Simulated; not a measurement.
# The (100) face of CsCl-type HfRu (6-atom slab): surface electronic structure, part 2 of 3

How far below the vacuum do the levels of the (100) face of CsCl-type HfRu (6-atom slab) lie, and where along the normal do they sit? Spin–orbit coupling is left out of the bands unless a step names it.

DFT, PBEsol, plane-wave PAW, default files, scalar-relativistic (the session's first sound run).

So far, work function, upper face (eV): step 3 (relaxation) 4.17.

### 4. Bands by layer

This is the main run. States are solved along the surface zone's path and weighed by where they lie along the normal, since photoemission sees the top layers.

File input.yaml:

```yaml
crystal:
  lattice:
    - [3.233, 0.0, 0.0]
    - [0.0, 3.233, 0.0]
    - [0.0, 0.0, 22.0825]
  atoms:
    - { symbol: Hf, position: [1.0, 1.0, 0.6755842006] }
    - { symbol: Ru, position: [0.5, 0.5, 0.6093437913] }
    - { symbol: Hf, position: [1.0, 1.0, 0.5341884992] }
    - { symbol: Ru, position: [0.5, 0.5, 0.4635913505] }
    - { symbol: Hf, position: [1.0, 1.0, 0.390195856] }
    - { symbol: Ru, position: [0.5, 0.5, 0.316993094] }
kpoints:
  mp_grid: { grid: [12, 12, 1] }
scf:
  occupations: { method: fermi_dirac, width: 0.05 }
  n_extra_bands: 8
hamiltonian:
  xc: pbesol
  pseudopotentials: { kind: paw }
output:
  forces: true
  write_potential: true
  volumetric_format: []
  dos:
    projected: true
    de: 0.05
    e_range: [-30, 12]
    method: { smearing: { sigma: 0.15, scheme: gaussian } }
  eigenstates:
    kpoints:
      - [0.5, 0.5, 0.0]
      - [0.475, 0.475, 0.0]
      - [0.45, 0.45, 0.0]
      - [0.425, 0.425, 0.0]
      - [0.4, 0.4, 0.0]
      - [0.375, 0.375, 0.0]
      # [... 40 more points ...]
      - [0.5, 0.42857143, 0.0]
      - [0.5, 0.46428571, 0.0]
    e_range: [-8.0, 4.0]
    unfold:
      supercell_matrix: [[1, 0, 0], [0, 1, 0], [0, 0, 1]]
      layers:
        axis: 3
        edges: [0.135854, 0.426893, 0.426993, 0.571666, 0.571766, 0.856723]
efield:
  axis: 3
  dipole_correction: true
```

On the command line:

```console
$ dft run input.yaml --threads 4 --pin off --max-ram 14336MiB --backend cpu --events-out ev --progress --plain --runs-dir out
```

Numbers of over 12 decimals in the logs are rounded to 6 here.

What it wrote:

```text
[...]
Crystal: 6 atoms, lattice volume = 230.813 Å³
Basis set: ecut = 420 eV, 4513 PW (Γ), exchange–correlation on 48×48×300 points (8 copies of the dense FFT grid, shifted against one another)
Bands: 71, of which v1, the nominal top of the filled ones, is band 63 counted from 1 (62 counted from 0)
Symmetry: 8 space group operations
[...]
k-points: 28 of 144
[...]
SCF iter   1: F=—  HF=-64243.642345 eV  |F-HF|=—  |Δ(HF+E_count)|=         —  Δρ=1.65e-2  dr2=5.51e0  ethr=1.77e-3  p=0.034 e·Å  D=2.63e-2 V/Å  ΔV_dip=-0.58 eV  dr2_dipole=3.60e0  V_vac-E_F(+/−)=3.92/4.50 eV  ⟨swp⟩=6.1  Hψ=6623  notcnv=0
[...]
SCF iter  11: F=-64243.504751 eV  HF=-64243.504751 eV  |F-HF|=2.86e-9  |Δ(HF+E_count)|=   3.40e-7  Δρ=3.55e-6  dr2=6.40e-8  ethr=7.94e-11  p=-0.001 e·Å  D=-5.40e-4 V/Å  ΔV_dip=0.01 eV  dr2_dipole=1.57e-8  V_vac-E_F(+/−)=4.13/4.12 eV  ⟨swp⟩=12.8  Hψ=17712  notcnv=0
[...]
SCF 1 converged in 11 iterations: F = -64243.504751 eV  dr2 = 6.40e-8
[...]
efield: sawtooth ramp at fractional position 0.9463 (kept from the solve that this one continues, or follows in the run), width 0.1000; the density the first Hamiltonian is built on has a dipole p = -0.001 e·Å; the dipole correction subtracts the counter field D = -5.40e-4 V/Å, which shifts the + side's vacuum level by +0.01 eV against the − side's; the planar-averaged density in the ramp window peaks in size at 3.6e-5 e/Å³
[...]
SCF converged after 11 iterations
Free energy (F): -64243.504751 eV
[...]
Internal energy: -64243.474523 eV  (E = F + TS)
E sigma→0 (E₀):  -64243.489637 eV
Entropy (-TS):   -0.030228 eV (-5.038 meV/atom)
Fermi energy:    7.695972 eV
Dipole field:    D = -0.000697 V/Å  (p = -0.000889 e·Å, saw-weighted, corrected)
Work function:   Φ+ = 4.1347 eV   Φ− = 4.1202 eV
[...]
--- Forces (eV/Å), atoms counted from 1 ---
  atom   1  Hf     0.00000000     0.00000000    -0.00845808
  atom   2  Ru    -0.00000000     0.00000000     0.04339769
  atom   3  Hf    -0.00000000     0.00000000    -0.03162687
  atom   4  Ru    -0.00000000     0.00000000     0.01813004
  atom   5  Hf    -0.00000000     0.00000000    -2.45241753
  atom   6  Ru     0.00000000     0.00000000     2.43085866
  max |Σ_I F_I| component: 1.16e-4 eV/Å
--- Band table (eV; the first three rows and the last of 28) ---
  k-point 0: bands = [... 59 lower, 6.4601, 7.1031, 7.2421, 7.2421, 7.5423, 7.7017, 7.8712, 8.4623, ... 4 higher]
  k-point 1: bands = [... 59 lower, 6.3473, 7.0973, 7.2644, 7.3273, 7.5466, 7.7684, 7.8631, 8.5773, ... 4 higher]
  k-point 2: bands = [... 59 lower, 6.1580, 6.8834, 7.2758, 7.4415, 7.5560, 7.9019, 8.1371, 8.8758, ... 4 higher]
  k-point 27: bands = [... 59 lower, 7.4558, 7.6191, 7.6191, 7.7951, 7.9257, 8.2337, 8.6999, 8.8343, ... 4 higher]
```

Elapsed: 37 s, on 4 threads of Arm Neoverse V2, shared host; peak memory 1.1 GiB.

Numbers from this step:

```yaml
free_energy: -64243.5048 eV
energy_at_zero_smearing: -64243.4896 eV
smearing_term_ts: 0.03023 eV
fermi_energy: 7.696 eV
zero_of_energy: Fermi level
share_of_occupied_states_in_no_projected_shell: 0.0058 of the occupied states in the window
dos_at_the_fermi_level: 4.047 states/eV/cell
work_function_upper_face: 4.132 eV
work_function_lower_face: 4.121 eV
```

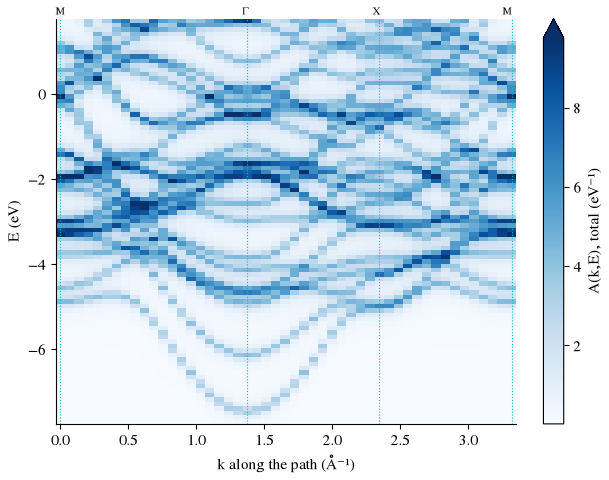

A(k,E), total over k along the path and E. Zero: Fermi level.

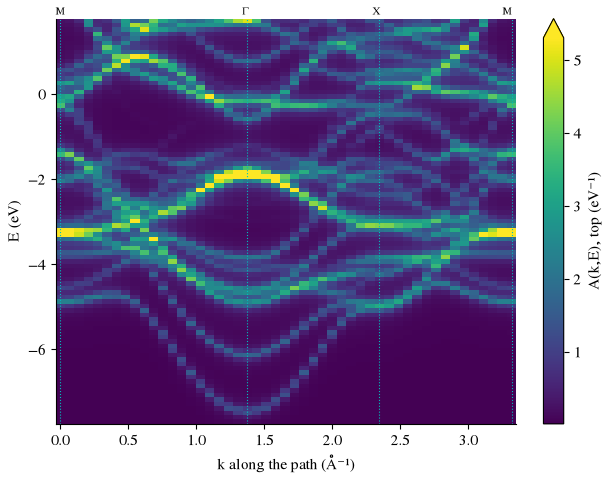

A(k,E), top over k along the path and E. Zero: Fermi level.

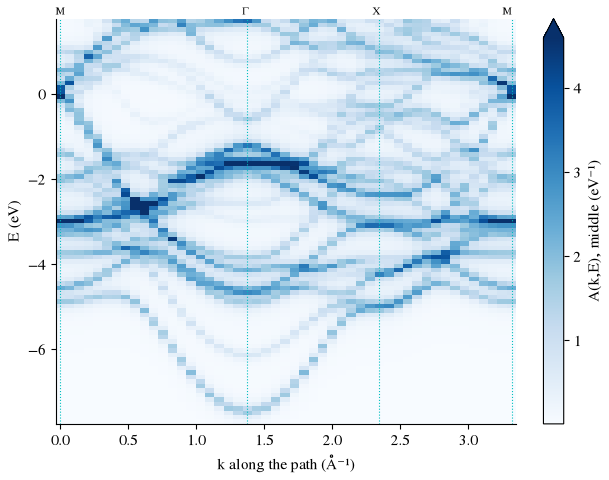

A(k,E), middle over k along the path and E. Zero: Fermi level.

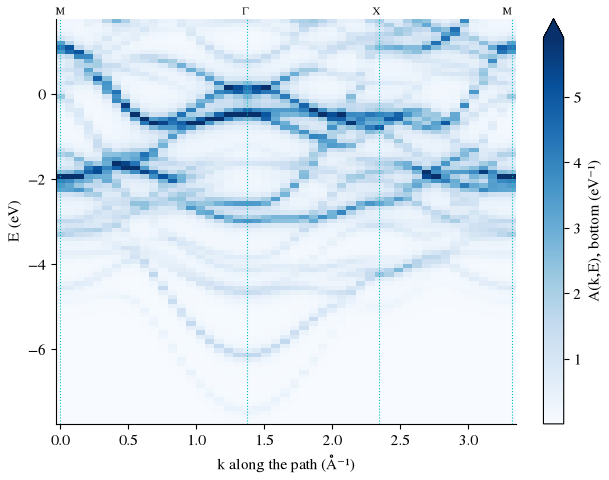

A(k,E), bottom over k along the path and E. Zero: Fermi level.

Peaks of A(k,E) at the labelled points: for each region the eleven nearest the zero at most, each over 6 % of that point's highest, and the highest may be left out; weight and spread sum the levels within three half widths or 0.3 eV, so near peaks share levels. Peaks of the spectral function, the first 40 of 120 rows:

```
point  weight on  E (eV)  A (1/eV)  weight near the peak  rms spread of levels (eV)
    M      total    -2.2     5.684                     4                      0.105
    M      total   -1.96     10.67                     4                      0.105
    M      total   -1.38     8.248                     2                          0
    M      total   -0.22     6.169                     3                      0.077
    M      total   -0.08     9.844                     4                       0.12
    M      total     0.1     6.895                     4                      0.129
    M      total    0.22     6.169                     4                      0.129
    M      total    0.54     4.776                     1                          0
    M      total    1.02     5.389                     2                      0.067
    M      total    1.12      5.33                     2                      0.067
    M        top   -4.54     1.113                 0.237                          0
    M        top   -3.76     1.753                 0.384                          0
    M        top   -3.26     7.903                 2.059                      0.052
    M        top   -2.02     2.333                 0.646                      0.042
    M        top   -1.38     4.208                 1.046                          0
    M        top   -0.24     4.455                 1.511                      0.078
    M        top    -0.1     3.089                 1.514                      0.079
    M        top    0.22     2.854                 1.165                      0.152
    M        top    0.54      1.31                 0.262                          0
    M     middle   -3.76     2.103                 0.492                          0
    M     middle   -3.26     2.575                 2.095                      0.113
    M     middle      -3     6.573                 2.095                      0.113
    M     middle   -2.02     2.071                 0.712                      0.086
    M     middle   -1.38     1.957                 0.472                          0
    M     middle   -0.08     4.564                 1.952                       0.09
    M     middle     0.1     4.886                 2.146                      0.105
    M     middle    0.54     2.362                 0.522                          0
    M     middle       1     1.218                 0.273                      0.005
    M     bottom   -3.28     2.235                 0.843                      0.136
    M     bottom      -3     1.531                 0.843                      0.136
    M     bottom    -2.2      4.21                 2.642                      0.119
    M     bottom   -1.96     6.987                 2.642                      0.119
    M     bottom   -1.38      2.08                 0.481                          0
    M     bottom   -0.08     2.191                 0.533                      0.026
    M     bottom    0.22     0.896                 0.687                      0.129
    M     bottom    0.54     1.102                 0.215                          0
    M     bottom    1.02     4.076                 1.723                      0.066
    M     bottom    1.14     4.765                 1.723                      0.066
    Γ      total    -1.9     9.747                     5                      0.132
    Γ      total    -1.8     7.952                     5                      0.132
```

The DOS has structure finer than the step of the table below, so its rows give means over 2 eV, whole bins alone (the curve runs from -30.0 to 1.43 eV). Peaks (eV: height): total -12.5: 46.9, -11.8: 51.1, -11.5: 50.2, -1.9: 10.8; Hf 4f -12.5: 46.9, -11.8: 51.0, -11.5: 50.1; Ru 4d -3.8: 5.01, -3.0: 7.32, -1.9: 7.55, -0.7: 6.66; Hf 5d -3.9: 2.20, -3.0: 2.64, -0.2: 2.43, 0.8: 3.80; Hf 6s -4.6: 1.11, -3.9: 0.786, -1.6: 0.481, 1.1: 0.382.

* holds the states left over by the projection beside any projected weight of its own, shared among the starred shells. The DOS by E, zero at the Fermi level; means over each step; 7 of 9 lines; values in states/eV/cell:

```
E (eV)    total    Hf 4f   Ru 4d    Hf 5d   Hf 6s    Ru 5s  Hf 6p*
   -14        0        0       0        0       0        0       0
   -12     21.0     21.0  0.0130  0.00387  8.4e-4  0.00134  5.4e-4
   -10  0.00118  0.00118       0        0       0        0       0
    -8   0.0666        0  2.7e-4   3.1e-4  0.0344   0.0308  6.8e-4
    -6    0.771   2.0e-4  0.0920   0.0769   0.320    0.263  0.0138
    -4     5.88  0.00561    3.32     1.58   0.552    0.339  0.0575
    -2     8.29  0.00729    5.61     1.91   0.236    0.336   0.111
     0     5.98  0.00263    3.30     1.95   0.226    0.303   0.103
```

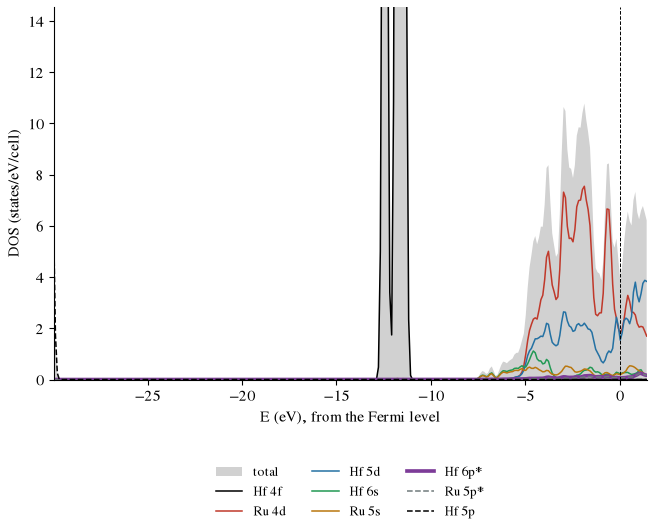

DOS against E. The peaks of deep states run off the scale.

Sums over each group's atoms; a table of it gives point samples, which can step over narrow peaks. The DOS of the group by E, zero at the Fermi level; 7 of 18 lines; values in states/eV:

| E (eV) | layer 1: Hf 4f | other layers: Hf 4f | layer 3: Hf 4f | other layers: Ru 4d | layer 2: Ru 4d | middle: Ru 4d | layer 1: Hf 5d |
| --- | --- | --- | --- | --- | --- | --- | --- |
| -15.0 | 0 | 0 | 0 | 0 | 0 | 0 | 0 |
| -12.5 | 34.4 | 0 | 0.00445 | 0 | 0.0160 | 1.6e-5 | 0.00376 |
| -10.0 | 0 | 0 | 0 | 0 | 0 | 0 | 0 |
| -7.5 | 0 | 0 | 0 | 4.8e-5 | 2.0e-4 | 5.2e-5 | 9.5e-5 |
| -5.0 | 7.7e-4 | 4.0e-4 | 4.6e-4 | 0.0260 | 0.587 | 0.332 | 0.156 |
| -2.5 | 0.00188 | 0.00223 | 0.00353 | 1.29 | 2.07 | 2.20 | 0.484 |
| 0.0 | 5.3e-4 | 6.8e-4 | 6.7e-4 | 1.11 | 0.589 | 0.309 | 1.46 |

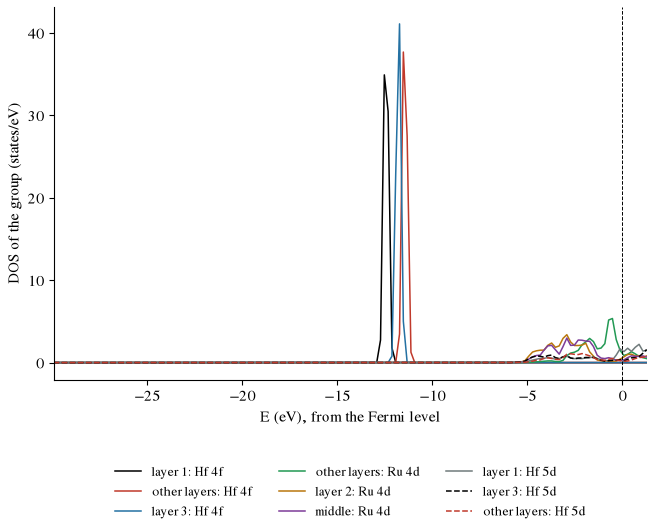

DOS of the group against E.

This run's widths, added to any smearing of the DOS itself: Gaussian 0.6 eV, Lorentzian 0.1 eV plus 0.05 an eV of depth. Table of intensity by binding energy, zero at the Fermi level; values in % of the maximum within 13 eV:

```
binding energy (eV)  21.2 eV  150 eV  250 eV  1486.7 eV  9251.7 eV
                0.0     33.6   0.622   0.879       2.23       12.0
                2.5     98.7    2.36    3.99       7.13       29.6
                5.0     27.2    1.10    1.42       2.33       15.8
                7.5    0.925    1.17    1.24       1.33       2.79
               10.0    0.314    6.15    6.69       7.42       7.70
               12.5        -    92.6    90.4       78.4       71.6
               15.0        -    3.02    3.03       2.83       2.77
               17.5        -   0.828   0.842      0.811      0.885
               20.0        -   0.383   0.392      0.384      0.519
               22.5        -   0.220   0.226      0.227      0.468
               25.0        -   0.144   0.148      0.158      0.692
               27.5        -   0.104   0.107      0.154       2.20
```

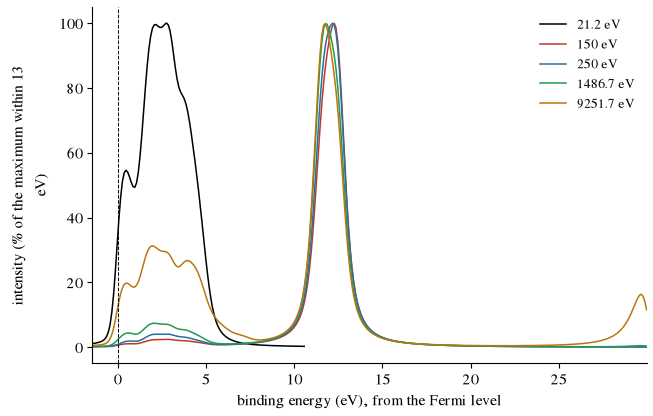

Intensity, plotted against binding energy.

Maxima picked by a test of local sharpness, so broad peaks and shoulders can be missing; peaks within 0.45 eV of a curve's cut are left out. Valence peaks, by row:

```
photon energy (eV)  binding energy (eV)  height (% of the maximum within 13 eV)  main shell  its share (%)
              21.2                  2.8                                     100       Ru 4d           63.8
              21.2                 2.15                                   99.62       Ru 4d          65.28
              21.2                  0.5                                    54.6       Ru 4d          55.04
               150                12.25                                     100       Hf 4f          99.99
               250                 12.2                                     100       Hf 4f          99.99
              1487                 11.8                                     100       Hf 4f          99.97
              9252                11.75                                     100       Hf 4f           99.8
              9252                 3.95                                   26.75       Hf 5d          43.95
              9252                 1.95                                   31.28       Hf 5d           44.7
              9252                  0.5                                   19.78       Hf 5d          44.35
```

The planar mean, electrostatic potential oscillates, so the rows of the table below give means over windows of 1.62 Å about each position, cut where the curve ends. Its maxima inside the range that stand out by 2 % of the span (Å: eV): 7.8: -6.31, 9.4: -7.09, 11.0: -7.95, 12.7: -6.81, 14.3: -9.72. Its minima: 7.1: -15.5, 8.7: -10.9, 10.3: -16.7, 11.8: -11.2, 13.5: -17.1, 14.9: -11.6.

From the Fermi level. Planar mean, electrostatic potential against z; means over each step:

```csv
z (Å),"planar mean, electrostatic potential (eV)"
0.81,4.12
2.43,4.12
4.05,4.08
5.67,1.70
7.29,-10.7
8.91,-9.36
10.53,-12.3
12.15,-9.52
13.77,-13.2
15.39,-7.27
17.01,3.04
18.63,4.09
20.25,4.13
21.87,4.13
```

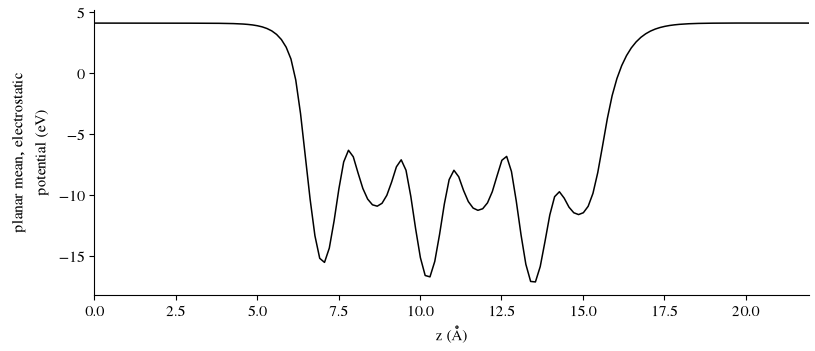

Planar mean, electrostatic potential, plotted against z.

Shapes are the site's partial DOS without matrix elements, which overweights lines from ligand s bands. Intensity against emission energy less the core level's binding energy, zero at the Fermi level; read off at these points; values in % of the unpolarised maximum:

```
emission energy less the core level's binding energy (eV)  Hf L-beta5  Ru L-beta2
                                                    -28.0        1.19       0.305
                                                    -26.0        1.39       0.353
                                                    -24.0        1.66       0.420
                                                    -22.0        2.02       0.511
                                                    -20.0        2.51       0.635
                                                    -18.0        3.20       0.813
                                                    -16.0        4.23        1.08
                                                    -14.0        5.85        1.52
                                                    -12.0        8.56        2.33
                                                    -10.0        13.6        3.63
                                                     -8.0        24.3        6.98
                                                     -6.0        49.2        19.6
                                                     -4.0        87.7        67.5
                                                     -2.6       100.0        98.0
                                                     -2.3        99.5        99.9
                                                     -2.0        97.8        99.0
                                                      0.0        66.3        48.9
```

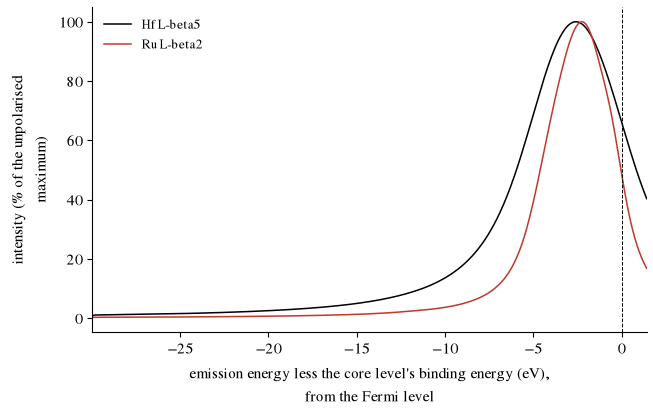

Intensity against emission energy less the core level's binding energy.

Recipe: projected DOS times atomic cross section and asymmetry factor (linear light, 30° from the polarisation), occupied states only, Fermi edge at 300 K, a Lorentzian width of 0.1 eV growing by 0.05 eV per eV of binding energy, and a resolution of 0.6 eV. Each atom is damped by exp[−depth/(λ cos θ)], θ = 45° from the normal, λ from the universal curve. Curves are cut 10 eV under the photon energy, above any shell that the free atom's threshold puts out of reach, or at the lower edge of the window: 10.6 eV at 21.2 eV, 30 eV at 150 eV, 30 eV at 250 eV, 30 eV at 1486.7 eV and 30 eV at 9251.7 eV. A star in tables and legends marks shells that hold the states left over by the projection (0.6 % of the filled ones), a stand-in for orbitals that the files don't project on. Matrix elements of the solid and inelastic losses aren't modelled, nor non-dipole terms, which matter above 3 keV.

How the area divides among the shells (%):

```
shell  21.2 eV  150 eV  250 eV  1486.7 eV  9251.7 eV
Hf 6s      0.0     0.1     0.1        0.2        6.1
Hf 5p      0.0     0.0     0.0        0.3        6.8
Hf 5d     40.7     0.4     0.1        2.7       16.1
Hf 4f      0.0    96.3    94.1       88.7       55.5
Ru 5s      0.1     0.1     0.1        0.2        4.4
Ru 4d     59.0     3.0     5.6        7.9       10.7
```

The window's lower edge cuts through Hf 5p, so the shares at energies that reach it are artefacts of the cut.

Cross sections used, in Mb an electron:

```csv
shell,21.2 eV,150 eV,250 eV,1486.7 eV,9251.7 eV
Hf 6s,0.019,0.0051,0.0028,2.0e-4,7.6e-6
Hf 5p,-,0.038,0.021,0.0023,6.4e-5
Hf 5d,4.4,0.0071,0.0046,1.0e-3,7.9e-6
Hf 4f,-,0.50,0.41,0.0073,6.5e-6
Ru 5s,0.017,0.0090,0.0045,2.4e-4,6.5e-6
Ru 4d,3.8,0.047,0.050,0.0013,2.5e-6
```

Regions along c: top from 12.6 to 18.9 Å, middle from 9.4 to 12.6 Å, bottom from 3.0 to 9.4 Å.

States with weight above 0.08 nearest the zero at M of the zone, within the window kept, -7.5 to 1.7 eV (levels that the program groups as degenerate share a row):

| E (eV) | weight, total | weight, top | weight, middle | weight, bottom |
| --- | --- | --- | --- | --- |
| -2.04 | 1.00 | 0.47 | 0.32 | 0.20 |
| -1.96 | 2.00 | 0.16 | 0.28 | 1.56 |
| -1.39 | 2.00 | 1.05 | 0.47 | 0.48 |
| -0.24 | 1.00 | 0.99 | 0.01 | 0.00 |
| -0.08 | 2.00 | 0.53 | 0.95 | 0.52 |
| 0.10 | 1.00 | 0.00 | 0.98 | 0.01 |
| 0.23 | 1.00 | 0.64 | 0.21 | 0.15 |
| 0.54 | 1.00 | 0.26 | 0.52 | 0.21 |
| 1.00 | 1.00 | 0.00 | 0.27 | 0.72 |
| 1.14 | 1.00 | 0.00 | 0.00 | 1.00 |

States with weight above 0.08 nearest the zero at Γ of the zone, within the window kept, -7.5 to 1.7 eV (levels that the program groups as degenerate share a row):

```csv
E (eV),"weight, total","weight, top","weight, middle","weight, bottom"
-1.78,1.00,0.84,0.15,0.01
-1.62,2.00,0.04,1.75,0.21
-1.24,1.00,0.12,0.81,0.07
-0.59,1.00,0.51,0.37,0.11
-0.45,2.00,0.00,0.02,1.98
-0.15,1.00,0.82,0.03,0.14
0.01,1.00,0.16,0.04,0.80
0.17,1.00,0.00,0.03,0.97
0.77,1.00,0.43,0.18,0.38
1.71,2.00,1.09,0.75,0.15
```

States with weight above 0.08 nearest the zero at X of the zone, within the window kept, -7.5 to 1.7 eV (levels that the program groups as degenerate share a row):

```csv
E (eV),"weight, total","weight, top","weight, middle","weight, bottom"
-0.84,1.00,0.28,0.39,0.33
-0.78,1.00,0.00,0.07,0.93
-0.54,1.00,0.05,0.19,0.77
-0.46,1.00,0.39,0.21,0.40
-0.29,1.00,0.38,0.37,0.25
0.25,1.00,0.63,0.21,0.15
0.51,1.00,0.58,0.41,0.02
0.95,1.00,0.35,0.47,0.19
1.11,1.00,0.13,0.25,0.62
1.36,1.00,0.47,0.14,0.38
```

The largest force component on a free atom is 0.043 eV/Å, a little over the usual target of 0.03 eV/Å. The work function differs by 0.03 eV from that of the relaxation's coarser mesh, a measure of the mesh error. At the Fermi level the DOS is 4.05 states/eV a cell, and on the broadened curves Ru 4d holds 45 % of the total there.

[end of part 2 of 3]

[Logs are printed without paths, hosts, clocks, repeated set-up lines and the standing remarks that a program may print on its own settings, such as how far it seeks lower states.]

[Hosts, paths, dates, database ids (printed as entryN), source tags and the programs' standing remarks are cut or masked in the printed files.]

[Maps of the electrostatic potential energy from the program leave out the sawtooth potential of an applied field or a dipole correction, so their vacuum need not be flat; work functions include it.]
